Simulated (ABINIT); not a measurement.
# Single-point calculation of Sr

Sr (Im-3m, 1 atom in the cell), computed with Kohn-Sham DFT of a periodic cell, LDA, PseudoDojo NC SR LDA v0.4.1 standard, no spin polarisation (ABINIT 10.8.3).

The structure derives from an entry of the Crystallography Open Database.

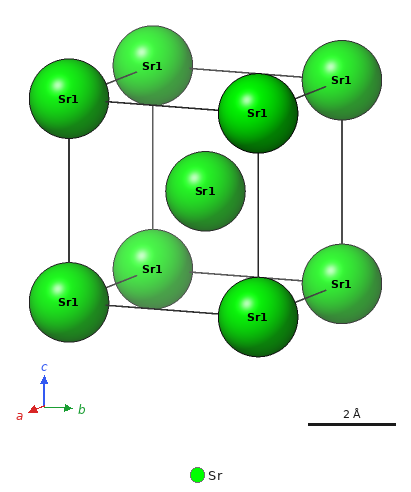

The structure (spheres-only view of the cell 2 times as large as that of the calculation, set on its symmetry axes, seen slightly off an axis; atoms are numbered from 1 in the order of the input). An atom can appear more than once, as a periodic image.

The input:
```
pp_dirpath "./"
pseudos "Sr.upf"

acell 3*1.0
rprim
    -4.5392932857     4.5392932857     4.5392932857
     4.5392932857    -4.5392932857     4.5392932857
     4.5392932857     4.5392932857    -4.5392932857
ntypat 1
znucl 38
natom 1
typat 1
xred
     0.0000000000     0.0000000000     0.0000000000
chkprim 0
chksymtnons 0
tolsym 1.0e-6

ecut 707.496042 eV

kptopt 1
ngkpt 6 6 6
nshiftk 1
shiftk 0.0 0.0 0.0

ixc 7

nband 9
occopt 3
tsmear 0.05 eV

nstep 100
tolvrs 1.0e-10

iomode 3
prtwf 0
prteig 0
prtebands 0
prtden 1
prtvha 1
prtvclmb 1
prtpot 1
prtelf 1
```

Machine: 1 thread of Arm Neoverse V1, 112 GiB of memory available, shared host.

Run as:
```bash
abinit run.abi > log 2>&1
```

What the program printed:
```
.Version 10.8.3 of ABINIT
 Symmetries : space group Im -3 m (#229); Bravais cI (body-center cubic)
================================================================================
 Values of the parameters that define the memory need of the present run
     intxc =       0    ionmov =       0      iscf =       7    lmnmax =       6
     lnmax =       6     mgfft =      40  mpssoang =       3    mqgrid =    3001
     natom =       1  nloc_mem =       1    nspden =       1   nspinor =       1
    nsppol =       1      nsym =      48    n1xccc =    2501    ntypat =       1
    occopt =       3   xclevel =       1
       mpw =        2394          nfft =       64000          nkpt =          16
================================================================================
================================================================================

--------------------------------------------------------------------------------
------------- Echo of variables that govern the present computation ------------
--------------------------------------------------------------------------------
 -outvars: echo values of preprocessed input variables --------
            acell      1.0000000000E+00  1.0000000000E+00  1.0000000000E+00 Bohr
              amu      8.76200000E+01
          chkprim           0
      chksymtnons           0
             ecut      2.60000000E+01 Hartree
              ixc           7
         kptrlatt        6    0    0      0    6    0      0    0    6
          kptrlen      4.71737196E+01
            natom           1
            nband           9
            ngfft          40      40      40
             nkpt          16
            nstep         100
             nsym          48
           ntypat           1
           occopt           3
        prtebands           0
           prteig           0
           prtelf           1
           prtpot           1
         prtvclmb           1
           prtvha           1
            prtwf           0
            rprim     -4.5392932857E+00  4.5392932857E+00  4.5392932857E+00
                       4.5392932857E+00 -4.5392932857E+00  4.5392932857E+00
                       4.5392932857E+00  4.5392932857E+00 -4.5392932857E+00
          spgroup         229
           tolsym      1.00000000E-06
           tolvrs      1.00000000E-10
           tsmear      1.83746611E-03 Hartree
            typat      1
            znucl       38.00000

================================================================================

 chkinp: Checking input parameters for consistency.

================================================================================
== DATASET  1 ==================================================================

--- !DatasetInfo
iteration_state: {dtset: 1, }
dimensions: {natom: 1, nkpt: 16, mband: 9, nsppol: 1, nspinor: 1, nspden: 1, mpw: 2394, }
cutoff_energies: {ecut:  26.0, pawecutdg:  -1.0, }
electrons: {nelect:   1.00000000E+01, charge:   0.00000000E+00, occopt:   3.00000000E+00, tsmear:   1.83746611E-03, }
meta: {optdriver: 0, ionmov: 0, optcell: 0, iscf: 7, paral_kgb: 0, }
...

 Exchange-correlation functional for the present dataset will be:
  LDA: Perdew-Wang 92 LSD fit to Ceperley-Alder data - ixc=7
  J.P.Perdew and Y.Wang, PRB 45, 13244 (1992)

 Real(R)+Recip(G) space primitive vectors, cartesian coordinates (Bohr,Bohr^-1):
 R(1)= -4.5392933  4.5392933  4.5392933  G(1)=  0.0000000  0.1101493  0.1101493
 R(2)=  4.5392933 -4.5392933  4.5392933  G(2)=  0.1101493  0.0000000  0.1101493
 R(3)=  4.5392933  4.5392933 -4.5392933  G(3)=  0.1101493  0.1101493  0.0000000
 Unit cell volume ucvol=  3.7413189E+02 bohr^3
 Angles (23,13,12)=  1.09471221E+02  1.09471221E+02  1.09471221E+02 degrees

 getcut: wavevector=  0.0000  0.0000  0.0000  ngfft=  40  40  40
         ecut(hartree)=     26.000   => boxcut(ratio)=   2.21784

 getcut : COMMENT -
  Note that boxcut > 2.2 ; recall that boxcut=Gcut(box)/Gcut(sphere) = 2
  is sufficient for exact treatment of convolution.
  Such a large boxcut is a waste : you could raise ecut
  e.g. ecut=   31.972348 Hartrees makes boxcut=2

--- Pseudopotential description ------------------------------------------------
- pspini: atom type   1  psp file is ./Sr.upf
12 -1012 2 -1 1812                            pspcod,pspxc,lmax,lloc,mmax
     nproj     2     2     2

   1.22206777E+02                                ecore*ucvol(ha*bohr**3)
--------------------------------------------------------------------------------

================================================================================

--- !BeginCycle
iteration_state: {dtset: 1, }
solver: {iscf: 7, nstep: 100, nline: 4, wfoptalg: 0, }
tolerances: {tolvrs: 1.00E-10, }
...

     iter   Etot(hartree)      deltaE(h)  residm     vres2
 ETOT  1  -34.261784379249    -3.426E+01 3.317E-02 2.510E-01
 ETOT  2  -34.267484365180    -5.700E-03 9.793E-04 4.452E-02
 ETOT  3  -34.267489370379    -5.005E-06 3.414E-04 2.630E-03
 ETOT  4  -34.267489740496    -3.701E-07 1.099E-03 2.147E-04
 ETOT  5  -34.267489761471    -2.098E-08 1.333E-04 4.950E-06
 ETOT  6  -34.267489761816    -3.446E-10 1.550E-04 1.500E-08
 ETOT  7  -34.267489761819    -3.006E-12 1.424E-04 5.796E-10
 ETOT  8  -34.267489761816     2.608E-12 1.424E-04 6.620E-12

 At SCF step    8       vres2   =  6.62E-12 < tolvrs=  1.00E-10 =>converged.

 Compute ELF
--------------------------------------------------------------------------------

 Compute kinetic energy density

 Compute gradient of the electron density
 Electron Localization Function (ELF) [min:0;max:1]
)     Maximum=    8.9276E-01  at reduced coord.    0.8250    0.8750    0.9750
)     Minimum=    1.5980E-06  at reduced coord.    0.0000    0.0000    0.0000
   Integrated=    1.2264E+02

--------------------------------------------------------------------------------
 End of ELF section

 Cartesian components of stress tensor (hartree/bohr^3)
  sigma(1 1)=  8.09049203E-05  sigma(3 2)=  0.00000000E+00
  sigma(2 2)=  8.09049203E-05  sigma(3 1)=  0.00000000E+00
  sigma(3 3)=  8.09049203E-05  sigma(2 1)=  0.00000000E+00

--- !ResultsGS
iteration_state: {dtset: 1, }
comment   : Summary of ground state results
lattice_vectors:
- [ -4.5392933,   4.5392933,   4.5392933, ]
- [  4.5392933,  -4.5392933,   4.5392933, ]
- [  4.5392933,   4.5392933,  -4.5392933, ]
lattice_lengths: [   7.86229,    7.86229,    7.86229, ]
lattice_angles: [109.471, 109.471, 109.471, ] # degrees, (23, 13, 12)
lattice_volume:   3.7413189E+02
convergence: {deltae:  2.608E-12, res2:  6.620E-12, residm:  1.424E-04, diffor: null, }
etotal    :  -3.42674898E+01
entropy   :   0.00000000E+00
fermie    :   1.47013747E-01
cartesian_stress_tensor: # hartree/bohr^3
- [  8.09049203E-05,   0.00000000E+00,   0.00000000E+00, ]
- [  0.00000000E+00,   8.09049203E-05,   0.00000000E+00, ]
- [  0.00000000E+00,   0.00000000E+00,   8.09049203E-05, ]
pressure_GPa:  -2.3803E+00
xred      :
- [  0.0000E+00,   0.0000E+00,   0.0000E+00, Sr]
cartesian_forces: # hartree/bohr
- [ -0.00000000E+00,  -0.00000000E+00,  -0.00000000E+00, ]
force_length_stats: {min:   0.00000000E+00, max:   0.00000000E+00, mean:   0.00000000E+00, }
...

 Integrated electronic density in atomic spheres:
 ------------------------------------------------
 Atom  Sphere_radius  Integrated_density
    1        2.00000          6.70942315
================================================================================

 ----iterations are completed or convergence reached----

 Mean square residual over all n,k,spin=   21.376E-07; max=  14.238E-05
 reduced coordinates (array xred) for    1 atoms
       0.000000000000      0.000000000000      0.000000000000
 rms dE/dt=  0.0000E+00; max dE/dt=  0.0000E+00; dE/dt below (all hartree)
    1       0.000000000000      0.000000000000      0.000000000000

 cartesian coordinates (angstrom) at end:
    1      0.00000000000000     0.00000000000000     0.00000000000000

 cartesian forces (hartree/bohr) at end:
    1     -0.00000000000000    -0.00000000000000    -0.00000000000000
 frms,max,avg= 0.0000000E+00 0.0000000E+00   0.000E+00  0.000E+00  0.000E+00 h/b

 cartesian forces (eV/Angstrom) at end:
    1     -0.00000000000000    -0.00000000000000    -0.00000000000000
 frms,max,avg= 0.0000000E+00 0.0000000E+00   0.000E+00  0.000E+00  0.000E+00 e/A
 length scales=  1.000000000000  1.000000000000  1.000000000000 bohr
              =  0.529177210544  0.529177210544  0.529177210544 angstroms
 Fermi (or HOMO) energy (hartree) =   0.14701   Average Vxc (hartree)=  -0.28206
 Eigenvalues (hartree) for nkpt=  16  k points:
 kpt#   1, nband=  9, wtk=  0.00463, kpt=  0.0000  0.0000  0.0000 (reduced coord)
  -1.19709   -0.53191   -0.53191   -0.53191    0.01204    0.22952    0.22952    0.22952
   0.27869
      occupation numbers for kpt#   1
   2.00000    2.00000    2.00000    2.00000    2.00000    0.00000    0.00000    0.00000
   0.00000
 prteigrs : prtvol=0 or 1, do not print more k-points.

--- !EnergyTerms
iteration_state     : {dtset: 1, }
comment             : Components of total free energy in Hartree
kinetic             :  9.05892915245314E+00
hartree             :  6.96917838112388E+00
xc                  : -8.26049114387980E+00
Ewald energy        : -2.00429517353166E+01
psp_core            :  3.26640902438308E-01
local_psp           : -2.75202789594545E+01
non_local_psp       :  5.20188905269942E+00
internal            : -3.42670843499362E+01
'-kT*entropy'       : -4.05411880250583E-04
total_energy        : -3.42674897618164E+01
total_energy_eV     : -9.32465899588987E+02
band_energy         : -5.40208036222800E+00
...

 Cartesian components of stress tensor (hartree/bohr^3)
  sigma(1 1)=  8.09049203E-05  sigma(3 2)=  0.00000000E+00
  sigma(2 2)=  8.09049203E-05  sigma(3 1)=  0.00000000E+00
  sigma(3 3)=  8.09049203E-05  sigma(2 1)=  0.00000000E+00

-Cartesian components of stress tensor (GPa)         [Pressure= -2.3803E+00 GPa]
- sigma(1 1)=  2.38030493E+00  sigma(3 2)=  0.00000000E+00
- sigma(2 2)=  2.38030493E+00  sigma(3 1)=  0.00000000E+00
- sigma(3 3)=  2.38030493E+00  sigma(2 1)=  0.00000000E+00

== END DATASET(S) ==============================================================
================================================================================

 -outvars: echo values of variables after computation  --------
            acell      1.0000000000E+00  1.0000000000E+00  1.0000000000E+00 Bohr
           etotal     -3.4267489762E+01
            fcart     -0.0000000000E+00 -0.0000000000E+00 -0.0000000000E+00
            rprim     -4.5392932857E+00  4.5392932857E+00  4.5392932857E+00
                       4.5392932857E+00 -4.5392932857E+00  4.5392932857E+00
                       4.5392932857E+00  4.5392932857E+00 -4.5392932857E+00
           strten      8.0904920250E-05  8.0904920250E-05  8.0904920250E-05
                       0.0000000000E+00  0.0000000000E+00  0.0000000000E+00
 Calculation completed.
```

Summary:

```csv
quantity,value
outcome,converged
space group (tolerance 0.01 Å),Im-3m (229)
electrons treated,10
free energy,−932.4659 eV
Fermi energy,4.000 eV
gap on the k-point mesh,none (metallic)
pressure,−2.38 GPa
largest force (length of the vector),under 0.001 eV/Å
wall time,9.2 s
peak memory,0.07 GiB
```

Remarks:

Points of doubt noted for this run: cutoff too low for stress.
